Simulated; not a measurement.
# PtS2 (P-3m1): mode 6 Eu against volume, fitted and tested on a withheld row

System: PtS2 (P-3m1), 2 S and 1 Pt in the cell. From the study “Phonons of PtS2 (P-3m1) against volume”.

Method: DFT PBEsol+D3(BJ), scalar-relativistic, plane waves, PAW; PAW set soft_1. Settings shared by all rows: cutoff 420 eV. These are harmonic frequencies at zero temperature: anharmonic shifts, linewidths and thermal expansion are left out. Spin-orbit coupling is left out, which can matter for the heavy elements here. The PAW files were made for PBE; the program adapts parts of them to the functional of the run, but their partial waves stay those of PBE, an approximation that was not tested in this session. Only the zone centre was solved, so an instability at another wavevector cannot show here.

Each mode is tracked from rest by its pattern, and modes that stay within 0.3 cm⁻¹ of each other stand once; shape and atoms are relaxed in each cell where symmetry leaves them free; all runs use 15×15×12 k points and Methfessel-Paxton smearing of 0.2 eV.

Results; the value marked ? is withheld:

| volume (Å³/atom) | mode 6 Eu (cm⁻¹) |
| --- | --- |
| 14.428 | 352.28 |
| 14.749 | 344.28 |
| 15.07 | ? |
| 15.39 | 329.98 |
| 15.711 | 323.83 |
| 15.871 | 320.99 |
| 16.031 | 318.35 |
| 16.352 | 313.62 |
| 16.673 | 309.84 |
| 16.993 | 307.19 |

**Question.** Fit the rows given and predict the mode 6 Eu at volume = 15.07 Å³/atom.

**Law.** A mode obeys ln ω = const − γ ln V where its Grüneisen parameter γ is constant; over this range γ drifts, so a cubic in u = ln(V/15.871) is fitted. In symbols, ln ω = c0 + c1 u + c2 u² + c3 u³, with mode 6 Eu in cm⁻¹.

**Fit.** Least squares on 9 rows gives c0 = 5.77127, c1 = -0.84332, c2 = 2.285 and c3 = 9.38618.

| volume (Å³/atom) | ln ω | computed | fit | computed − fit |
| --- | --- | --- | --- | --- |
| 14.428 | 5.8644 | 352.28 | 352.232 | 0.048 |
| 14.749 | 5.8415 | 344.28 | 344.359 | -0.079 |
| 15.39 | 5.7990 | 329.98 | 330.007 | -0.027 |
| 15.711 | 5.7802 | 323.83 | 323.772 | 0.058 |
| 15.871 | 5.7714 | 320.99 | 320.945 | 0.045 |
| 16.031 | 5.7632 | 318.35 | 318.318 | 0.032 |
| 16.352 | 5.7482 | 313.62 | 313.681 | -0.061 |
| 16.673 | 5.7361 | 309.84 | 309.939 | -0.099 |
| 16.993 | 5.7275 | 307.19 | 307.144 | 0.046 |

At u = 0 the slope gives γ = −c1 = 0.843, and γ changes by −2 c2 = -4.57 per unit of ln V.

**Prediction.** At volume = 15.07 Å³/atom, the fit gives ln ω = 5.8198, so the law predicts 336.894 cm⁻¹. The computed value is 336.81 cm⁻¹, 0.084 below the prediction (under 0.1 % of it). The row lies between fitted rows, so this is an interpolation.

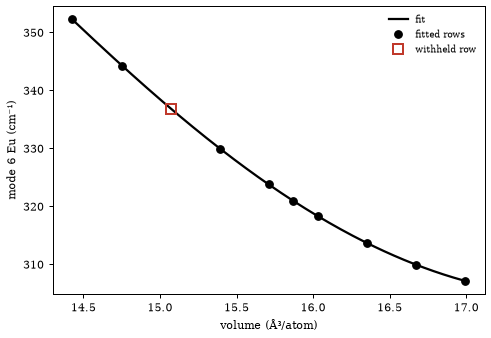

The rows, the fitted law and the withheld row.

Wall times in the study that this comes from, which may hold more runs than are used here (PBEsol+D3(BJ), PtS2, 3 atoms, cutoff 420 eV), all on 4 threads of Intel Xeon Platinum 8581C at 2.10GHz (Emerald Rapids), shared host:

| run | k-mesh | runs | wall time |
| --- | --- | --- | --- |
| cell relaxation | 6×6×4 | 1 | 1.9 s |
| cell relaxation | 15×15×10 | 1 | 9.4 s |
| cell relaxation | 15×15×12 | 10 | 7.8 to 14 s each |
| DFPT phonons | 15×15×12 | 10 | 35 to 44 s each |

[Hosts, paths, dates, database ids (printed as entryN), source tags and the programs' standing remarks are cut or masked in the printed files.]
